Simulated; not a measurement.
**Formation energy and levels of the hydrogen interstitial H_i (bond centre, by F) in InF3 (R-3c)**

Charge states of H_i (bond centre, by F) in InF3 (R-3c), set against the band edges. Model: a cell of 64 host atoms with 1 H put in.

Calculated with an electronic-structure code; place-levels on PBEsol runs: charge-transition levels and formation energies with image-charge correction and potential alignment at the atomic sites.

### 1. The structure

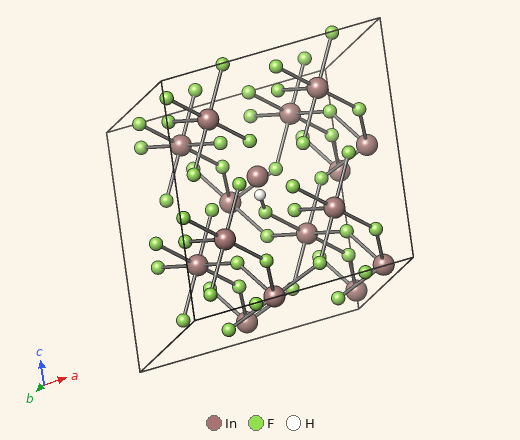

Start, viewed slightly off an axis; indium brown, fluorine green, hydrogen white. Bonds to atoms that aren't drawn are left out. Some periodic images of atoms are drawn too.

The cell holds 65 atoms: 16 In, 48 F and 1 H. Its edges and angles: a = 11.500 Å, b = 11.500 Å, c = 11.500 Å, α = 55.9°, β = 55.9°, γ = 55.9°. It derives from InF3 (space group R-3c). Nearest the centre at fractional (0.276, 0.349, 0.688): H65 at 0.00 Å, F16 at 1.02 Å, In10 at 1.06 Å, F15 at 2.30 Å, F12 at 2.30 Å, F14 at 2.37 Å, F11 at 2.37 Å, In57 at 2.98 Å.

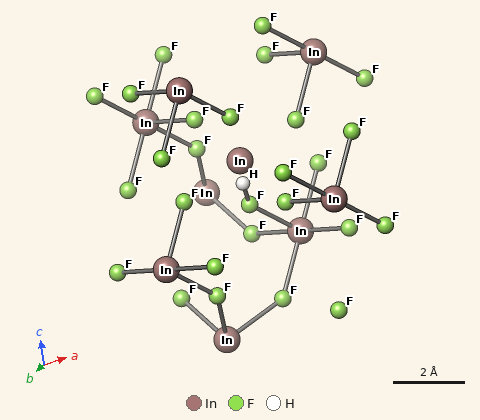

The atoms within 5 Å of the centre. Bonds to atoms that aren't drawn are left out.

The host's dielectric constants go in as inputs: (2.34, 2.34, 2.39) for the electrons alone, (6.02, 6.02, 6.89) with the ions, from a response run on this crystal (DFPT, PBEsol) at that run's own cell.

The cell's shortest repeat is 10.8 Å.

### 2. What was run first

A transition level is the Fermi level at which two charge states cost the same, so each charge needs its own total energy, at its own relaxed structure.

Each atom starts 0.05 Å or so off its site in a random direction. Forces are taken at one point at (¼, ¼, ¼). The cell holds 1 electron more than the neutral one, with a uniform background that keeps it neutral on the whole.

The sampling was tested on the host first: at the k-points planned (1x1x1 shifted 0.25 0.25 0.25) its energy lies 0.001 eV an atom from the dense-mesh value, under the bound of 0.02 eV set for this test; that bounds the host's error, not the defect's.

One state's input; the others differ in charge, spin, start and seed, and in occupations where the table says so.

File qm1.relax/input.yaml:

```yaml
crystal:
  lattice:
    - [5.39353936, 3.1139614, 9.66800456]
    - [-5.39353936, 3.1139614, 9.66800456]
    - [0.0, -6.2279228, 9.66800456]
  atoms:
    - { symbol: In, position: [0.0, 0.0, 0.0] }
    - { symbol: In, position: [0.25, 0.25, 0.25] }
[... 3 atom lines left out ...]
    - { symbol: F, position: [0.375, 0.18667034, 0.06332966] }
[... 3 atom lines left out ...]
    - { symbol: In, position: [0.25, 0.25, 0.75] }
    - { symbol: F, position: [0.43667034, 0.125, 0.81332966] }
    - { symbol: F, position: [0.125, 0.31332966, 0.93667034] }
    - { symbol: F, position: [0.18667034, 0.06332966, 0.875] }
    - { symbol: F, position: [0.375, 0.18667034, 0.56332966] }
    - { symbol: F, position: [0.06332966, 0.375, 0.68667034] }
    - { symbol: F, position: [0.31332966, 0.43667034, 0.625] }
    - { symbol: In, position: [0.0, 0.5, 0.0] }
[... 1 atom line left out ...]
    - { symbol: F, position: [0.43667034, 0.625, 0.31332966] }
    - { symbol: F, position: [0.125, 0.81332966, 0.43667034] }
    - { symbol: F, position: [0.18667034, 0.56332966, 0.375] }
[... 3 atom lines left out ...]
    - { symbol: In, position: [0.0, 0.5, 0.5] }
[... 3 atom lines left out ...]
    - { symbol: F, position: [0.18667034, 0.56332966, 0.875] }
    - { symbol: F, position: [0.375, 0.68667034, 0.56332966] }
[... 5 atom lines left out ...]
    - { symbol: F, position: [0.625, 0.31332966, 0.43667034] }
[... 10 atom lines left out ...]
    - { symbol: F, position: [0.56332966, 0.375, 0.68667034] }
[... 9 atom lines left out ...]
    - { symbol: In, position: [0.5, 0.5, 0.5] }
[... 1 atom line left out ...]
    - { symbol: F, position: [0.93667034, 0.625, 0.81332966] }
[... 5 atom lines left out ...]
    - { symbol: H, position: [0.276073, 0.348927, 0.6875] }
  host:
    repeats: [2, 2, 2]
    atoms:
      - { symbol: In, position: [0.0, 0.0, 0.0] }
      - { symbol: In, position: [0.5, 0.5, 0.5] }
      # ... 6 more atoms of the perfect host
total_charge: -1
basis:
  ecutwfc: 420
  xc_grid: 2
hamiltonian:
  xc: pbesol
kpoints:
  mp_grid: { grid: [1, 1, 1], shift: [0.25, 0.25, 0.25] }
scf:
  occupations: { method: fixed }
  max_iter: 60
output:
  forces: true
  charged_corrections:
    epsilon: [2.34, 2.34, 2.39]
    static_epsilon: [6.02, 6.02, 6.89]
    defect_position: [0.276073, 0.348927, 0.6875]
relax:
  f_tol: 0.02
  max_steps: 80
  random_displacement: { amplitude: 0.05, seed: 1272 }
checkpoint:
  write: "../qm1.relax.run"
  compress: false
  write_wavefunctions: true
  write_every: 100000
```

The run is started by

```console
> dft run input.yaml --threads 4 --pin off --max-ram 7536MiB --backend cpu --events-out ev --progress --plain --runs-dir out
```

Defect states can disperse in a cell of this size, so the energy is taken again at a 2×2×2 shifted mesh, on the relaxed structure.

The run of this state that the levels use, under PBEsol:

File qm1.point/input.yaml:

```yaml
crystal:
  checkpoint: "../qm1.relax.run"
  host: checkpoint
total_charge: -1
basis:
  ecutwfc: 420
  xc_grid: 2
hamiltonian:
  xc: pbesol
kpoints:
  mp_grid: { grid: [2, 2, 2], shift: [0.5, 0.5, 0.5] }
scf:
  occupations: { method: fermi_dirac, width: 0.01 }
  max_iter: 60
output:
  forces: true
  eigenvalues: true
  charged_corrections:
    epsilon: [2.34, 2.34, 2.39]
    static_epsilon: [6.02, 6.02, 6.89]
    defect_position: [0.276073, 0.348927, 0.6875]
  eigenstates: { localisation: true }
  populations: true
  band_densities: [{ bands: [v1, v1] }, { bands: [c1, c1] }]
  write_density: true
  write_potential: true
  volumetric_format: npy
checkpoint:
  read: "../qm1.relax.run"
  write: "../qm1.point.run"
  compress: false
  write_wavefunctions: false
  write_every: 100000
```

Relaxations under PBEsol at one point at (¼, ¼, ¼); times on 4 threads of Intel Xeon 6975P-C (Granite Rapids), shared host:

```csv
charge,moment (μB),occupations,outcome,steps,largest displacement against the far atoms (Å),time
−1,0,fixed,converged,13,1.10,80 s
0,1,fixed,converged,17,1.92,3.3 min
+1,0,fixed,converged,19,2.05,2 min
```

Single points under PBEsol at a 2×2×2 shifted mesh; times on 4 threads of Intel Xeon 6975P-C (Granite Rapids), shared host:

```csv
charge,moment (μB),occupations,outcome,time
−1,0,fermi-dirac,converged,46 s
0,1,fermi-dirac,converged,84 s
+1,0,fermi-dirac,converged,35 s
```

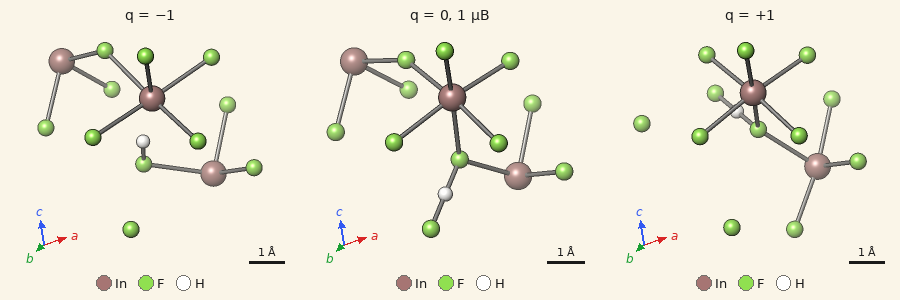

The structures near the centre after relaxation with PBEsol, by charge. Bonds to atoms that aren't drawn are left out.

Distances (Å) from H65 to the nearest atoms after relaxation with PBEsol:

```csv
charge,moment (μB),1.,2.,3.,4.,5.,6.
−1,0,F 1.04,In 2.03,In 2.72,F 2.84,F 2.92,F 2.93
0,1,F 1.16,F 1.16,F 2.52,F 2.53,In 2.84,In 2.84
+1,0,F 1.16,F 1.16,F 2.51,F 2.51,In 2.83,In 2.83
```

### 3. Levels against the band edges, PBEsol

A charged cell interacts with its images and the background, and its potential has another zero than the host's. place-levels removes the first by a point-charge model, screened by the static dielectric constant since the ions have relaxed around the charge, and the second by comparing potentials at atoms far from the defect.

The host is a run of the defect-free crystal in the same cutoffs, grids and k-points, so that basis and sampling errors cancel in part in the differences. The host is run in a cell of 8 atoms on a matching mesh. Its band edges are searched through the zone by a band path, so the gap is smaller than, or equal to, that on the mesh. Chemical potentials are energies per atom of H (H2 molecule), run with the same functional and cutoff.

File levels.point.yaml:

```yaml
host:
  run: host.point.run
states: [qm1.point.run, q0_M1.point.run, qp1.point.run]
geometry_from:
  qm1.point.run: qm1.relax.run
  q0_M1.point.run: q0_M1.relax.run
  qp1.point.run: qp1.relax.run
  host.point.run: host.relax.run
chemical_potentials:
  H:
    energy: -15.609288
    dataset: "<sha256 of the dataset>"
epsilon: [2.34, 2.34, 2.39]
static_epsilon: [6.02, 6.02, 6.89]
vertical:
  - { from: qm1.point.run, to: qm1.point_neutral.run }
  - { from: qp1.point.run, to: qp1.point_neutral.run }
```

The run is started by

```console
> dft place-levels levels.point.yaml -- --threads 4 --pin off --max-ram 7536MiB
```

Numbers of over 12 decimals in the logs are rounded to 6 here.

The program printed:

```text
[... repeated set-up lines and file paths are left out, and long positions are rounded to six places ...]
(+1/0) 4.202 eV above the valence edge (+4.413 eV without the band-filling correction), in the conduction band
(0/-1) 5.548 eV above the valence edge (+5.481 eV without the band-filling correction), in the conduction band
formation energy of charge +1: -3.442 eV with the Fermi level at the valence edge
formation energy of charge 0: +0.760 eV with the Fermi level at the valence edge
formation energy of charge -1: +6.308 eV with the Fermi level at the valence edge
vertical -1 to 0: no energy, since no alignment is typed
  the change from vertical[0].from (qm1.point.run) to vertical[0].to (qm1.point_neutral.run): by its spins about the atoms it stands at 0.246 0.364 0.694, with an rms radius of about 2.4 Å (1.2 1.6 1.3 Å across the planes of the cell's vectors); [...]
vertical +1 to 0: no energy, since no alignment is typed
  the change from vertical[1].from (qp1.point.run) to vertical[1].to (qp1.point_neutral.run): by its potential at epsilon [2.34, 2.34, 2.39] it stands at 0.250 0.497 0.749, with an rms radius of about 5.8 Å (3.3 3.4 3.4 Å across the planes of the cell's [...]
  edges by pbesol, gap 4.173 eV; the host is sampled to repeats of 21.57 Å
  the defect's cells are sampled to repeats of 21.57 Å, like sampling
  charge +1: -126873.1812 eV with its correction of +0.308 eV, at epsilon [6.02, 6.02, 6.89], aligned at sites: -0.0254 eV, mean over 18 atomic sites at or beyond 5.39 Å from the defect at [0.2761, 0.3489, 0.6875], with +0.000000 for the charge's moments and [...]
  charge 0: +0.000 eV for its dipole among its images, +0.000 omitted
  charge -1: -126861.4716 eV with its correction of +0.262 eV, at epsilon [6.02, 6.02, 6.89], aligned at sites: +0.0715 eV, mean over 18 atomic sites at or beyond 5.39 Å from the defect at [0.2761, 0.3489, 0.6875], with +0.000000 for the charge's moments and [...]
  of states[2] (qp1.point.run): it parts from the run at its places by a charge that spreads by about 3.4 Å along one vector (1.5 Å or more is wide), by its potential at epsilon [2.34, 2.34, 2.39], taken for that of held ions (one typed too small widens it), [...]
  of states[1] (q0_M1.point.run): a band-filling correction moves a carrier to the host's band edge, which changes its energy by -0.211 eV; its displacements don't fall off away from the defect: farther atoms stand 0.052 Å off the host's places. [...]
  of states[0] (qm1.point.run): it parts from the run at its places by a charge that spreads by about 1.6 Å along one vector (1.5 Å or more is wide), by the spins about the atoms, where the cell does not tell a trapped carrier from a band state. [...]
  of vertical[0].from (qm1.point.run): its displacements don't fall off away from the defect: farther atoms stand 0.064 Å off the host's places. [...]
  of vertical[0].to (qm1.point_neutral.run): its displacements don't fall off away from the defect: farther atoms stand 0.064 Å off the host's places. [...]
  of vertical[1].from (qp1.point.run): its displacements don't fall off away from the defect: farther atoms stand 0.05 Å off the host's places. [...]
  of vertical[1].to (qp1.point_neutral.run): its displacements don't fall off away from the defect: farther atoms stand 0.05 Å off the host's places. [...]
```

The job ended after 0.24 s (4 threads of Intel Xeon 6975P-C (Granite Rapids), shared host).

Levels between the charges placed, in eV above the valence top:

```
        gap (eV)  (+1/0)  (0/−1)
PBEsol      4.17    4.20    5.55
```

Corrections by state:

| charge | moment (μB) | image terms and alignment (eV) | band filling (eV) | ε used | over the lowest of its charge, as the program ranks them, band filling apart (eV) |
| --- | --- | --- | --- | --- | --- |
| +1 | 0.0 | 0.308 | - | principal values (6.02, 6.02, 6.89) | 0.000 |
| 0 | 1.0 | 0.000 | -0.211 | - | 0.000 |
| −1 | 0.0 | 0.262 | -0.144 | principal values (6.02, 6.02, 6.89) | 0.000 |

The charged structures listed were also run neutral, and place-levels reads from each pair, by the potential or the spins, how wide the charge is by which they differ; that can be the carrier of either run.

```
charge  rms radius (Å)  spread where it is widest against the cell (Å)  wide from (Å)  reading
    +1             5.8                                            3.41           1.54     wide
    −1             2.4                                            1.55           1.54     wide
```

The neutral runs of these pairs need not share the spin of the lowest neutral state, and very wide values only mean spread over the cell.

From the program's caveats on the states, each cut to its opening words:

- charge +1: it parts from the run at its places by a charge that spreads by about 3.4 Å along one vector (1.5 Å or more is wide), by its potential at epsilon [2.34, 2.34, [...]
- charge +1: its displacements don't fall off away from the defect: farther atoms stand 0.05 Å off the host's places
- charge 0 (1 μB): a band-filling correction moves a carrier to the host's band edge, which changes its energy by -0.211 eV
- charge 0 (1 μB): its displacements don't fall off away from the defect: farther atoms stand 0.052 Å off the host's places
- charge 0 (1 μB): its moments are held at its close (magnetization.spin_locking), by a field of 0.256 eV a Bohr magneton, and its energy and levels are of the state that this [...]
- charge −1: it parts from the run at its places by a charge that spreads by about 1.6 Å along one vector (1.5 Å or more is wide), by the spins about the atoms, where the [...]
- charge −1: a band-filling correction moves a carrier to the host's band edge, which changes its energy by -0.144 eV
- charge −1: the host's ions (past the first shell or, of a walk that freed a part, those that it held) aren't shown at rest: they stand up to 0.373 Å off their sites, 1.48 [...]
- charge −1: its displacements don't fall off away from the defect: farther atoms stand 0.064 Å off the host's places

The host's formation energy from the elements is -2.497 eV per atom; it sets how far the chemical potentials can move.

Limit set by the element alone; other compounds of these elements are not counted. Chemical potentials from the elements' reference states: F 0.00 eV, In -9.99 eV, H 0.00 eV. Formation energy by charge state (F-rich; gap 4.17 eV):

| charge | at valence top (eV) | at conduction bottom (eV) | correction included (eV) |
| --- | --- | --- | --- |
| +1 | -3.44 | 0.73 | 0.31 |
| 0 | 0.76 | 0.76 | -0.21 |
| −1 | 6.31 | 2.13 | 0.12 |

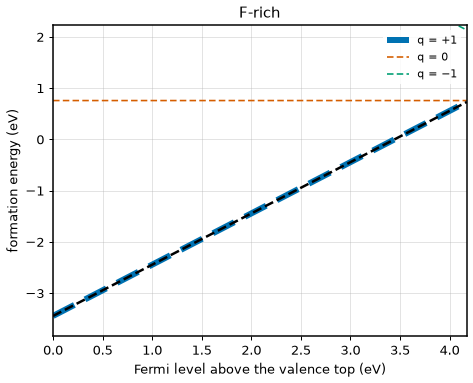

Formation energy against Fermi level; the thick line follows the lowest charge state.

Limit set by the element alone; other compounds of these elements are not counted. Chemical potentials from the elements' reference states: In 0.00 eV, F -3.33 eV, H 0.00 eV. Formation energies (In-rich), with the Fermi level at the valence top and at the conduction bottom (gap 4.17 eV):

| charge | at valence top (eV) | at conduction bottom (eV) | correction included (eV) |
| --- | --- | --- | --- |
| +1 | -3.44 | 0.73 | 0.31 |
| 0 | 0.76 | 0.76 | -0.21 |
| −1 | 6.31 | 2.13 | 0.12 |

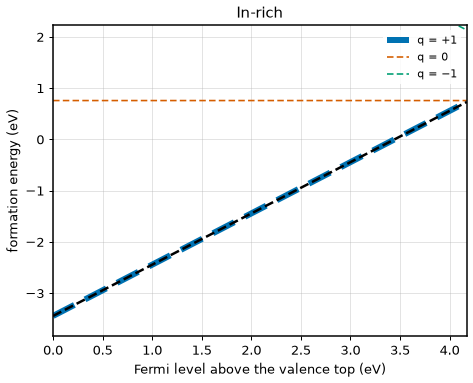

Formation energy against Fermi level; the thick line follows the lowest charge state.

### 4. Effect of the sampling

The relaxations' own energies give the levels at their sampling, for comparison.

File levels.relax_mesh.yaml:

```yaml
host:
  run: host.relax.run
states: [qm1.relax.run, q0_M1.relax.run, qp1.relax.run]
chemical_potentials:
  H:
    energy: -15.609288
    dataset: "<sha256 of the dataset>"
```

The run is started by

```console
> dft place-levels levels.relax_mesh.yaml -- --threads 4 --pin off --max-ram 7536MiB
```

The program printed:

```text
(+1/0) 4.006 eV above the valence edge, 0.166 eV under the conduction edge
(0/-1) 5.591 eV above the valence edge, in the conduction band
formation energy of charge +1: -3.441 eV with the Fermi level at the valence edge
formation energy of charge 0: +0.565 eV with the Fermi level at the valence edge
formation energy of charge -1: +6.155 eV with the Fermi level at the valence edge
  edges by pbesol, gap 4.172 eV; the host is sampled to repeats of 10.79 Å
[... the lines on each state left out ...]
```

It took 0.08 s on 4 threads.

Levels between neighbouring charges, in eV above the valence top:

```
                        gap (eV)  (+1/0)  (0/−1)
one point at (¼, ¼, ¼)      4.17    4.01    5.59
  a 2×2×2 shifted mesh      4.17    4.20    5.55
```

Going from one point at (¼, ¼, ¼) to a 2×2×2 shifted mesh moves formation energies against the elements by up to 0.20 eV; band-filling terms, which differ between samplings, are in these energies.

### 5. Summary of results

```json
{"gap of the host": "4.17 eV (PBEsol)", "level (plus 1/0)": "4.20 eV above the valence top, past the conduction bottom (4.41 eV above the valence top without the band-filling term)", "level (0/minus 1)": "5.55 eV above the valence top, past the conduction bottom (5.48 eV above the valence top without the band-filling term)", "lowest of the charges placed, just above the valence top (0.02 eV)": "+1", "lowest of the charges placed, just below the conduction bottom (0.02 eV)": "+1", "lowest formation energy at mid-gap of the charges run, F-rich": "-1.36 eV", "lowest formation energy at mid-gap of the charges run, In-rich": "-1.36 eV"}
```

In words: Of the charges placed (−1, 0 and +1), +1 is the lowest from 0.02 eV above the valence top to 0.02 eV below the conduction bottom, a gap of 4.17 eV. Charges above +1 were not placed, so these runs say nothing of levels that involve them. States placed: +1 at 0 μB; 0 at 1 μB; −1 at 0 μB. Other spin states or structures, where not listed, weren't placed. The program finds carriers beyond a band edge of the host and adds a band-filling term at charge −1 (-0.14 eV) and 0 (-0.21 eV); steps to such a charge show no bound level, and a defect level inside a band would be read the same way. At charge −1, 0 and +1 the atom put in ends up to 2.0 Å from its starting place, so the name tells the start alone and the levels can join different sites. H is taken at its element; compounds, which aren't counted here, bound the chemical potentials and would shift these formation energies. Going from one point at (¼, ¼, ¼) to a 2×2×2 shifted mesh moves formation energies against the elements by up to 0.20 eV; band-filling terms, which differ between samplings, are in these energies. Charge −1 ran without spin polarisation alone, with filled and empty levels under 1 eV apart; a triplet, if lower, would move its levels. Keep in mind: PBEsol makes the gap too small and tends to spread out bound carriers; where a gas molecule sets a chemical potential or the host's formation energy, its binding is uncorrected; spin–orbit coupling, which can matter with heavy atoms, is left out; force components of up to 0.29 eV/Å remain in a run at the final settings.

[Logs are printed without paths, hosts, clocks, repeated set-up lines and the standing remarks that a program may print on its own settings, such as how far it seeks lower states.]

[Hosts, paths, dates, database ids (printed as entryN), source tags and the programs' standing remarks are cut or masked in the printed files.]

[Where a table of states has a column of steps, it counts the stored structures, which are thinned; the runs took as many ionic steps or more.]

[A defect's name tells the site on which it was built; relaxed atoms can leave that site.]

[For some hosts the program warned that the k-mesh of the response run may be too coarse for force constants and the static dielectric constant; such warnings are not shown here.]
